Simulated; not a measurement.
# The band structure of MoSe₂

MoSe₂ in the trigonal space group R3m, a = 3.292 Å and c = 19.392 Å. These bands were taken from an LDA calculation by the program (a plane-wave cutoff of 420 eV and 12 × 12 × 12 k-points). Dots are the computed points. Zero is the top of the valence band.

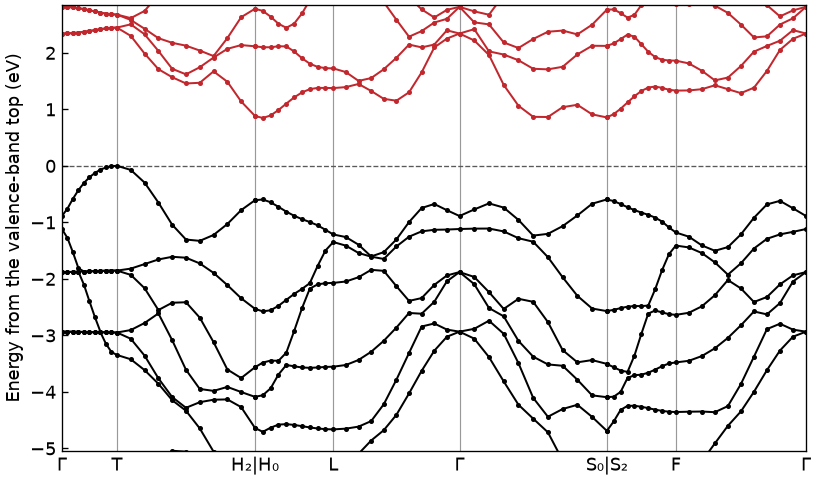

**Where on the path does the valence band peak?** At T.

**Where is the bottom of the conduction band?** Between H₀ and L (about 10 % of the way from H₀).

**Is the gap on this path direct, and how large is it?** Indirect, 0.85 eV; the smallest vertical gap is 1.44 eV.

Gaps from LDA tend to fall short of measured ones, often by a third or more. The run leaves out spin–orbit coupling, which splits some of these bands by up to a few tenths of an eV.

Measured cost: 23 s on 4 threads of Arm Neoverse V1, shared host (SCF and bands, LDA, MoSe2, 3 atoms, k-mesh 12×12×12, cutoff 420 eV).
